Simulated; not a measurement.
# Single-point calculation, with input and output: CsEuCl₃

The run: single-point calculation of CsEuCl₃ (P4mm, 5 atoms in the cell). Method and program: DFT PBE+U, scalar-relativistic, plane waves, PAW, Ueff = 6 eV on Eu f, spin-polarised.

The structure derives from an entry of the Crystallography Open Database. Figures and captions count atoms from 1; the log counts them from 0 in places.

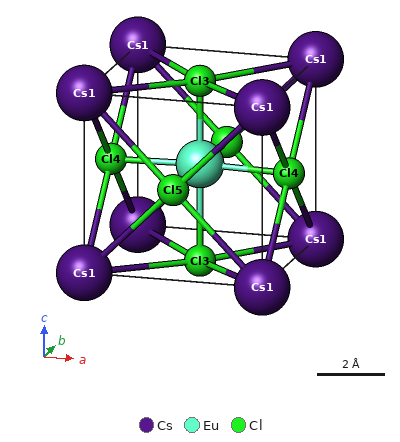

Figure 1. The structure as given in the input (ball-and-stick view of the cell of the calculation, seen slightly off an axis; atoms are numbered from 1 in the order of the input). An atom can appear more than once, as a periodic image.

Input:
```yaml
crystal:
  lattice:
    - [5.60656539, 0.0, 0.0]
    - [0.0, 5.60656539, 0.0]
    - [0.0, 0.0, 5.63766839]
  atoms:
    - { symbol: Cs, position: [0.0, 0.0, 0.0] }
    - { symbol: Eu, position: [0.5, 0.5, 0.512], spin: 7.0 }
    - { symbol: Cl, position: [0.5, 0.5, 0.974] }
    - { symbol: Cl, position: [0.0, 0.5, 0.5] }
    - { symbol: Cl, position: [0.5, 0.0, 0.5] }
basis:
  ecutwfc: 420
kpoints:
  mp_grid: { grid: [4, 4, 4] }
hamiltonian:
  xc: pbe
  hubbard: { sites: [{ species: Eu, l: f, u_eff: 6.0 }] }
scf:
  occupations: { method: gaussian, width: 0.1 }
  lower_state_search: "off"
output:
  forces: true
  stress: true
  eigenvalues: true
  populations: true
  hubbard: { sites: [{ species: Eu, l: f }] }
magnetization:
  spin_polarized: true
```

Command:
```bash
dft run input.yaml --threads 8 --pin off --max-ram 14336MiB --backend cpu --events-out ev --progress --plain --runs-dir out
```

What the program printed:
```
Cs: projections on atomic orbitals take those of the free atom [Kr 4d10] 5s2 5p6 6s1, of charge +0.00 (hamiltonian.pseudopotentials.projection_atoms); the dataset's partial waves leave at most 8.5e-6 of an orbital's norm unspanned inside its sphere
Eu: projections on atomic orbitals take those of the free atom [Kr 4d10] 4f7 5s2 5p6 5d0 6s2, of charge +0.00 (hamiltonian.pseudopotentials.projection_atoms); the dataset's partial waves leave at most 1.0e-3 of an orbital's norm unspanned inside its sphere
Cl: projections on atomic orbitals take those of the free atom [Ne] 3s2 3p5, of charge +0.00 (hamiltonian.pseudopotentials.projection_atoms); the dataset's partial waves leave at most 2.1e-7 of an orbital's norm unspanned inside its sphere
Engine: dft, x86_64-unknown-linux-gnu
Pseudopotentials: kind: paw
Pseudopotential: Cs, paw, valence charge 9, recommended cutoff 420 eV (normal), Cs.paw
Pseudopotential: Eu, paw, valence charge 17, recommended cutoff 420 eV (normal), Eu.paw
Pseudopotential: Cl, paw, valence charge 7, recommended cutoff 420 eV (normal), Cl.paw
Functional definition: PBE
  parameter kappa = 0.804
  parameter beta = 0.06672455060314922
  exchange = pbe_x(kappa = kappa, mu = beta*pi^2/3)
  correlation = pbe_c(beta = beta)
Crystal: 5 atoms, lattice volume = 177.212 Å³
Basis set: ecut = 420 eV, 3423 PW (Γ), exchange–correlation on 80×80×80 points (8 copies of the dense FFT grid, shifted against one another)
Bands: 33, of which v1, the nominal top of the filled ones, is band 24 counted from 1 (23 counted from 0)
Symmetry: 8 space group operations
Space group: P4mm (ITA 99), of the structure as read, at distance tolerance 5.6e-5 Å
Magnetic group: BNS 99.163 (UNI 823), of the structure as read, at distance tolerance 5.6e-5 Å
k-points: 18 of 64 (time reversal used)
Non-local potential: Cs, projectors of the file, l = 0: 3, l = 1: 2, l = 2: 2, l = 3: 2
Non-local potential: Eu, projectors of the file, l = 0: 3, l = 1: 2, l = 2: 2, l = 3: 3
Non-local potential: Cl, projectors of the file, l = 0: 2, l = 1: 2, l = 2: 2
PAW form: soft (Blöchl's): semilocal exchange-correlation on the pseudo side does not see the compensation charge
PAW one-centre angular grid: Cs, 194 points (default); XC on 64 Gauss nodes
PAW one-centre angular grid: Eu, 590 points (default); XC on 64 Gauss nodes
PAW one-centre angular grid: Cl, 110 points (default); XC on 64 Gauss nodes
Initial density: superposition of atomic densities (chi_scale 0.1, normalization cell, long waves kept (reshape's long-wave potential 0.01 eV rms))
Starting moments: Σ|m| = 7 μB on 1 of 5 sites
Initial wavefunctions: pseudopotential atomic-orbital guess
Functional: x = pbe(κ = 0.804, μ = 0.2195149727645171), c = pbe(β = 0.06672455060314922)
SCF iter   1: F=—  HF=-17685.911136 eV  |F-HF|=—  |Δ(HF+E_count)|=         —  Δρ=1.58e-1 (↑1.58e-1 ↓1.16e-1)  dr2=5.17e0  dr2_m=3.00e1  M=7.000 μB ∫|m|=7.323 μB  β_m=1.00  ethr=3.10e-3  ⟨swp⟩=9.6  Hψ=5995  notcnv=0
preconditioner: auto → Resta (q_TF=auto, 2.187 Å⁻¹)  ε∞=3.4  [insulator: Δε(μ)=4.014 eV  Ē_g=11.289 eV  σ=0.100 eV  W_gap=1.00  n_scr=26 (ndim 8)  ℏωp=17.6 eV  f_vac=0.010  D(μ)=0.00/eV (n_scr^D=0)  ε∞_Penn≈3.4]
spin=Collinear: Resta preconditioning applied to the charge; magnetization (m = ρ↑ − ρ↓) channel mixes plain (no charge-response kernel on spin).
SCF iter   2: F=—  HF=-17678.609545 eV  |F-HF|=—  |Δ(HF+E_count)|=    7.30e0  Δρ=2.84e-2 (↑2.84e-2 ↓1.38e-2)  dr2=1.52e0  dr2_m=5.80e-1  M=7.000 μB ∫|m|=7.170 μB  β_m=1.00  ethr=3.10e-3  ⟨swp⟩=3.2  Hψ=3216  notcnv=0  defer=78
SCF iter   3: F=—  HF=-17681.033815 eV  |F-HF|=—  |Δ(HF+E_count)|=    2.42e0  Δρ=5.66e-3 (↑5.66e-3 ↓3.96e-3)  dr2=3.13e-1  dr2_m=5.68e-3  M=7.000 μB ∫|m|=7.116 μB  β_m=1.00  ethr=3.10e-3  ⟨swp⟩=3.6  Hψ=2542  notcnv=0  defer=77
SCF iter   4: F=—  HF=-17683.588809 eV  |F-HF|=—  |Δ(HF+E_count)|=    2.55e0  Δρ=3.27e-3 (↑3.27e-3 ↓2.49e-3)  dr2=4.30e-2  dr2_m=5.82e-3  M=7.000 μB ∫|m|=7.102 μB  β_m=0.30  ethr=6.65e-4  ⟨swp⟩=3.9  Hψ=2906  notcnv=0  defer=78
SCF iter   5: F=—  HF=-17685.328126 eV  |F-HF|=—  |Δ(HF+E_count)|=    1.74e0  Δρ=3.20e-3 (↑1.09e-3 ↓3.20e-3)  dr2=1.26e-2  dr2_m=5.42e-3  M=7.000 μB ∫|m|=7.098 μB  β_m=0.30  ethr=9.15e-5  ⟨swp⟩=2.3  Hψ=2434  notcnv=0  defer=72
Mixer restart at iter 5: flushing history
spin-set hold released at iteration 5 (site moments contracting): the magnetisation degrees of freedom join the quasi-Newton model from the next iteration; the mixer history was flushed
SCF iter   6: F=—  HF=-17685.986694 eV  |F-HF|=—  |Δ(HF+E_count)|=   6.59e-1  Δρ=3.18e-3 (↑1.76e-3 ↓3.18e-3)  dr2=5.29e-3  dr2_m=9.09e-3  M=7.000 μB ∫|m|=7.094 μB  β_m=0.61  ethr=2.67e-5  ⟨swp⟩=2.5  Hψ=2336  notcnv=0  defer=72
SCF iter   7: F=—  HF=-17686.725666 eV  |F-HF|=—  |Δ(HF+E_count)|=   7.39e-1  Δρ=1.20e-3 (↑7.58e-4 ↓1.20e-3)  dr2=4.74e-4  dr2_m=1.51e-3  M=7.000 μB ∫|m|=7.089 μB  β_m=0.65  ethr=1.13e-5  ⟨swp⟩=3.0  Hψ=2648  notcnv=0  defer=72
SCF iter   8: F=—  HF=-17686.729689 eV  |F-HF|=—  |Δ(HF+E_count)|=   4.02e-3  Δρ=8.65e-4 (↑8.65e-4 ↓3.86e-4)  dr2=4.23e-4  dr2_m=6.23e-4  M=7.000 μB ∫|m|=7.088 μB  β_m=0.69  ethr=1.01e-6  ⟨swp⟩=2.4  Hψ=2089  notcnv=0  defer=72
SCF iter   9: F=—  HF=-17686.729724 eV  |F-HF|=—  |Δ(HF+E_count)|=   3.43e-5  Δρ=1.72e-4 (↑5.76e-5 ↓1.72e-4)  dr2=3.10e-5  dr2_m=1.87e-5  M=7.000 μB ∫|m|=7.089 μB  β_m=0.69  ethr=9.00e-7  ⟨swp⟩=2.1  Hψ=1912  notcnv=0  defer=72
SCF iter  10: F=—  HF=-17686.729750 eV  |F-HF|=—  |Δ(HF+E_count)|=   2.58e-5  Δρ=4.96e-5 (↑1.95e-5 ↓4.96e-5)  dr2=4.63e-6  dr2_m=1.39e-6  M=7.000 μB ∫|m|=7.090 μB  β_m=0.84  ethr=6.59e-8  ⟨swp⟩=2.4  Hψ=1965  notcnv=0  defer=72
SCF iter  11: F=—  HF=-17686.729754 eV  |F-HF|=—  |Δ(HF+E_count)|=   4.88e-6  Δρ=5.39e-6 (↑5.39e-6 ↓4.06e-6)  dr2=1.49e-7  dr2_m=1.62e-8  M=7.000 μB ∫|m|=7.090 μB  β_m=0.92  ethr=9.85e-9  ⟨swp⟩=2.0  Hψ=1791  notcnv=0  defer=72
iter 12 met the thresholds in force, and the SCF goes on: an eigenvalue changes by 0.09 meV, over its tolerance of 0.06 meV (output.eigenvalues, Limitations)
SCF iter  12: F=-17686.729755 eV  HF=-17686.729755 eV  |F-HF|=1.47e-8  |Δ(HF+E_count)|=   2.30e-7  Δρ=1.26e-6 (↑1.26e-6 ↓1.26e-6)  dr2=1.69e-8  dr2_m=2.95e-10  M=7.000 μB ∫|m|=7.090 μB  β_m=0.96  ethr=2.13e-10  ⟨swp⟩=18.3  Hψ=8062  notcnv=0
iter 13 met the thresholds in force, and the SCF goes on: an eigenvalue changes by 0.07 meV, over its tolerance of 0.05 meV (output.eigenvalues, Limitations)
SCF iter  13: F=-17686.729755 eV  HF=-17686.729755 eV  |F-HF|=2.55e-10  |Δ(HF+E_count)|=   1.94e-8  Δρ=6.53e-7 (↑6.53e-7 ↓2.71e-7)  dr2=1.28e-9  dr2_m=1.09e-10  M=7.000 μB ∫|m|=7.090 μB  β_m=1.00  ethr=3.60e-11  ⟨swp⟩=3.3  Hψ=4104  notcnv=0
Mixer restart at iter 13: flushing history
SCF iter  14: F=-17686.729755 eV  HF=-17686.729755 eV  |F-HF|=1.66e-9  |Δ(HF+E_count)|=  7.89e-10  Δρ=5.21e-7 (↑5.21e-7 ↓3.30e-7)  dr2=1.69e-9  dr2_m=4.13e-11  M=7.000 μB ∫|m|=7.090 μB  ethr=2.73e-12  ⟨swp⟩=1.9  Hψ=3710  notcnv=0
SCF 1 converged in 14 iterations: F = -17686.729755 eV  dr2 = 1.69e-9
  greatest PAW one-centre occupation: 1.000 electrons in one spin orbital (limit 2), on the Eu atom at site 1 (counted from 0), in its partial waves of l = 0
```

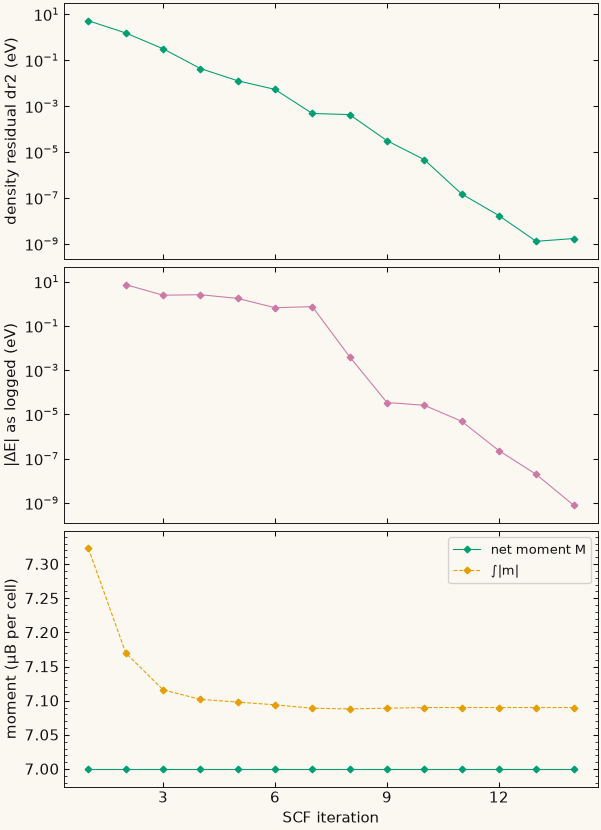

Figure 2. Convergence of the self-consistent field: density residual dr2, size of the energy change and magnetic moment against the SCF iteration. The residual falls almost steadily, with no more than small rises. The net moment stays at 7.0 μB per cell.

```
SCF converged after 14 iterations
an eigenvalue changed by more than its tolerance at an iteration that met the thresholds in force, so the SCF went on 2 times, its first undamped step at iteration 13: the last check found none over its tolerance
Magnetization: 7.0000 μB (27.0000 up, 20.0000 down)
Absolute magnetization: 7.0897 μB (∫|ρ↑−ρ↓|, with the PAW one-centre terms)
Spin contamination: 0.0064 ħ² per cell (⟨S²⟩ above its minimum at these occupations)
Per-site moments (μB) at R_I (Å): [(0.0011911759273661533, 1.636449069705824), (6.775578057049259, 1.0743986534242498), (-0.013454196226475399, 1.0743986534242498), (-0.01210944340721146, 1.15669079794226), (-0.012109443407214284, 1.15669079794226)]
Free energy (F): -17686.729755 eV
Harris-Foulkes:  -17686.729755 eV  (|F-HF|=1.66e-9)
Internal energy: -17686.729755 eV  (E = F + TS)
E sigma→0 (E₀):  -17686.729755 eV
Fermi energy:    5.621868 eV
--- Per-component energies (eV) ---
  E_band       = -212.657103
  E_kinetic    = 978.759109
  E_local      = -3918.436272  (includes V_loc(G=0)·N_el)
  E_nonlocal   = 597.415198
  E_hartree    = 1543.892200
  E_xc         = -674.356987
  E_vxc        = -697.176639  (∫ρ·V_xc dr)
  E_hubbard    = 0.097011  (on-site DFT+U / exact-exchange correction)
  E_vhub       = -20.824210  (the Hubbard potential's part of the band-sum identity)
  E_paw        = -13437.429515  (= ΣΔE_a)
  E_vpaw       = -240.179739  (= ΣTr[D̂ρ^β])
  E_aug_tail   = 0.000267  (compensation charges beyond the density's cutoff)
  E_ewald      = -2776.670766
  E_smearing   = -0.000000  (= −TS)
  E_closure    = 0.000000  (closes the sum)
  Σ components = -17686.729755   (vs F -17686.729755, Δ=0.00e0)
--- Forces (eV/Å), atoms counted from 1 ---
  atom   1  Cs    -0.00000000    -0.00000000    -0.00175760
  atom   2  Eu    -0.00000000    -0.00000000    -1.13461432
  atom   3  Cl     0.00000000    -0.00000000     1.30191136
  atom   4  Cl    -0.00000000    -0.00000000    -0.08276777
  atom   5  Cl    -0.00000000     0.00000000    -0.08276777
  max |Σ_I F_I| component: 3.90e-6 eV/Å
--- Stress (GPa, compression-positive) ---
        1.237937       0.000000       0.000000
        0.000000       1.237937       0.000000
        0.000000       0.000000       2.232732
  P = ⅓ Tr σ = 1.5695 GPa (15.695 kbar)
--- Band table (eV; the first three rows and the last of 36) ---
  k-point 0 ↑: bands = ["-34.8845", "-17.0992", "-13.9692", "-13.8731", "-13.8731", "-10.4625", "-10.2591", "-10.2424", "-3.9002", "-3.9002", "-3.8980", "1.0993", "1.0993", "1.1036", "1.5445", "1.5445", "1.5913", "1.6432", "1.6688", "1.6688", "3.6660", "3.8054", "3.8082", "3.8082", "4.0320", "4.0320", "4.0321", "7.2083", "7.5853", "7.6197", "7.6197", "8.5139", "8.5365"]
  k-point 1 ↑: bands = ["-34.8844", "-17.0984", "-14.0362", "-13.8726", "-13.8726", "-10.4228", "-10.2580", "-10.1238", "-3.8931", "-3.8931", "-3.8924", "0.7715", "1.1194", "1.1194", "1.4090", "1.4736", "1.4736", "1.5331", "1.6450", "1.6450", "3.6624", "3.7527", "3.7527", "3.8061", "3.8694", "3.9972", "3.9972", "7.6937", "7.8239", "8.1688", "8.1688", "8.9034", "8.9131"]
  k-point 2 ↑: bands = ["-34.8843", "-17.0975", "-14.0995", "-13.8721", "-13.8721", "-10.4095", "-10.2569", "-9.9786", "-3.8866", "-3.8860", "-3.8860", "0.3953", "1.1490", "1.1490", "1.2541", "1.3945", "1.3945", "1.4769", "1.6205", "1.6205", "3.6587", "3.6951", "3.6951", "3.7777", "3.8070", "3.9787", "3.9787", "7.8220", "8.7838", "8.9215", "8.9215", "8.9734", "9.4247"]
  k-point 17 ↓: bands = ["-31.7527", "-17.0929", "-12.1857", "-12.0634", "-12.0634", "-9.5763", "-9.5763", "-9.5474", "-3.9619", "-3.9619", "-3.9554", "0.0696", "0.7346", "0.7466", "0.9191", "0.9191", "0.9437", "2.0856", "2.0856", "2.1211", "8.9550", "8.9811", "8.9811", "9.3433", "10.9642", "10.9642", "10.9684", "11.0186", "11.0189", "12.5333", "12.5333", "12.7316", "12.9715"]
Occupation matrices written to [file]
--- Löwdin populations: 5 sites ---
  site symbol       q [e]    m [muB]
     0     Cs      8.1317     0.0003
     1     Eu     16.6635     7.0279
     2     Cl      7.3606    -0.0142
     3     Cl      7.3764    -0.0136
     4     Cl      7.3764    -0.0136
  spilling = 0.001946 (of n_electrons = 47.000000)
--- Occupation matrices: 1 shell (run DFT+U table (all-electron-ortho-atomic); ε = 3.04e-5) ---
  Eu1 f_4F: site group C4v (4mm)
  Eu1 f_4F up     Tr n = 6.9868  λ = 0.997 0.997 0.997 0.999 0.999 0.999 0.999  [z3 1.00 (T1u 1.00) A1(1.00) | 2× x(x2-3y2) 0.29 (T1u 1.00) E(1.00) | 2× xz2 0.29 (T2u 1.00) E(1.00) | z(x2-y2) 1.00 (T2u 1.00) B1(1.00) | xyz 1.00 (A2u 1.00) B2(1.00)]
  Eu1 f_4F dn     Tr n = 0.0193  λ = 0.000 0.002 0.002 0.002 0.005 0.005 0.005  [xyz 1.00 (A2u 1.00) B2(1.00) | z(x2-y2) 1.00 (T2u 1.00) B1(1.00) | 2× xz2 0.29 (T2u 1.00) E(1.00) | 2× x(x2-3y2) 0.29 (T1u 1.00) E(1.00) | z3 1.00 (T1u 1.00) A1(1.00)]
  Tr n, λ and their labels are of the run-group-symmetrised matrices; stabiliser: 8 of 16 elements of G0×{1,Θ} (closed), max defect 4.0e-15 at τ = 6.5e-6
```

File populations.tsv:
```
# site	symbol	l	j	q_up	q_dn
# orbitals = lowdin
# n_electrons = 47.000000
# spilling = 0.001946
# projection_atom_Cs: [Kr 4d10] 5s2 5p6 6s1
# projection_atom_Eu: [Kr 4d10] 4f7 5s2 5p6 5d0 6s2
# projection_atom_Cl: [Ne] 3s2 3p5
0	Cs	0_5S	-	0.983733	0.983535
0	Cs	0_6S	-	0.095886	0.096061
0	Cs	1_5P	-	2.986383	2.986083
1	Eu	0_5S	-	0.988009	0.989893
1	Eu	0_6S	-	0.185828	0.174253
1	Eu	1_5P	-	2.994287	2.990862
1	Eu	2_5D	-	0.690203	0.636822
1	Eu	3_4F	-	6.987338	0.025980
2	Cl	0_3S	-	0.914127	0.914013
2	Cl	1_3P	-	2.759058	2.773399
3	Cl	0_3S	-	0.915463	0.915405
3	Cl	1_3P	-	2.765947	2.779588
4	Cl	0_3S	-	0.915463	0.915405
4	Cl	1_3P	-	2.765947	2.779588
```

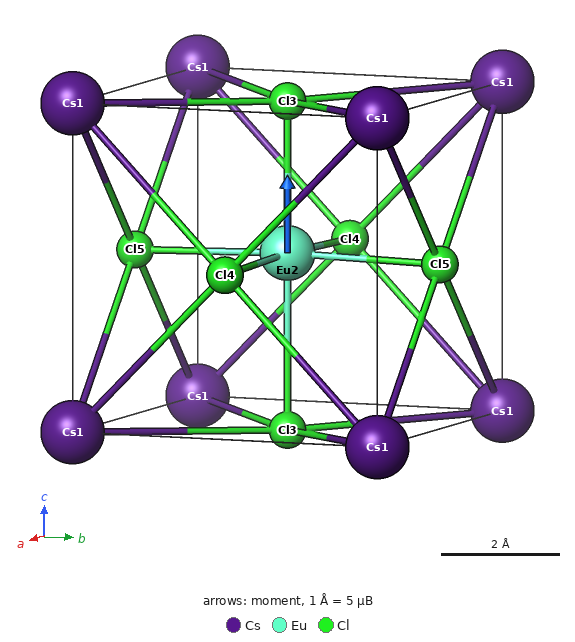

Figure 3. Magnetic moments of the sites as blue arrows (ball-and-stick view of the cell of the calculation, seen slightly off an axis; atoms are numbered from 1 in the order of the input); small moments hardly show. The run is collinear, so the axis drawn is arbitrary. Site moments: Eu2 (6.78 μB). They are counted near the atoms and needn't add up to the moment of the cell.

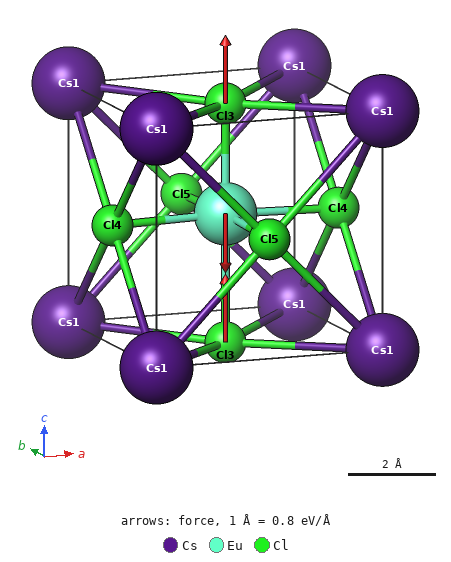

Figure 4. Forces on the atoms as red arrows (ball-and-stick view of the cell of the calculation, seen slightly off an axis; atoms are numbered from 1 in the order of the input); the smallest are left out. The largest act on Cl3 (1.30 eV/Å); Eu2 (1.13 eV/Å). The geometry is not a stationary point of this energy.

Summary:

- outcome: converged
- space group (tolerance 0.01 Å): P4mm (99)
- electrons treated: 47
- free energy: −17686.7298 eV
- Fermi energy: 5.622 eV
- gap on the k-point mesh: 3.18 eV
- net moment of the cell: 7.00 μB
- integrated absolute moment: 7.09 μB
- pressure: 1.57 GPa
- largest force (length of the vector): 1.302 eV/Å
- hardware: 8 threads of Intel Xeon (Granite Rapids), 32 GiB of memory available, shared host
- wall time: 3.9 s (CPU time 26 s)
- peak memory: 0.84 GiB

Notes:

The electronic state found may not be the lowest one. DFT+U on an f shell has many self-consistent states, and spin–orbit coupling is left out here.
